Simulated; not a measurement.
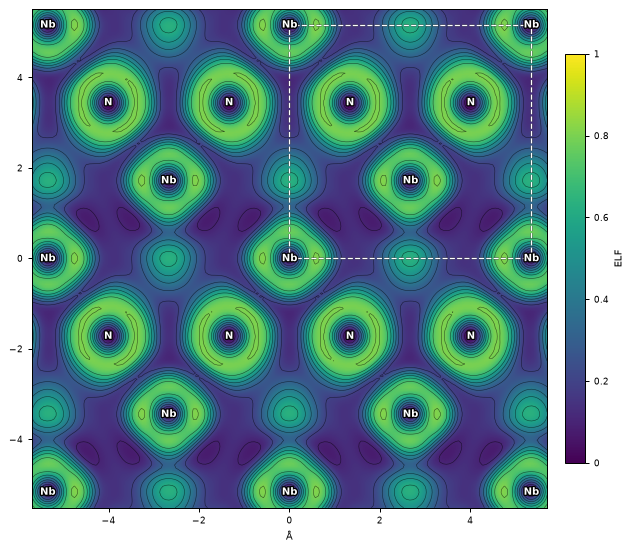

Figure. NbN. ELF on the (110) plane of the conventional cell.

Space group P6₃/mmc; a point of a scan over the structure, not its minimum; computed pressure about 14 GPa in this cell; PAW files of the earlier set (soft_1).

All numbers below come from DFT PBE, scalar-relativistic, plane waves, PAW.

Core electrons are frozen (PAW), and the valence fields are smoothed inside the atomic spheres.

**Describe what can be read from this map.**

The section cuts through Nb and N sites.
Nb–N (2.18 Å): the ELF peaks at about 0.80 in the valence shell of N, 0.7 Å from its nucleus, and drops to about 0.20 between the two atoms; no localised pair shows between them.
The features right at Nb lie inside the PAW spheres, where the map follows smoothed inner orbitals and isn't to be read closely.

The PBE single point behind this (4 atoms in its input) took 17 s of wall time on 2 threads of Arm Neoverse N1, with a peak memory of 0.47 GiB. The host was shared, and the program was a development build.
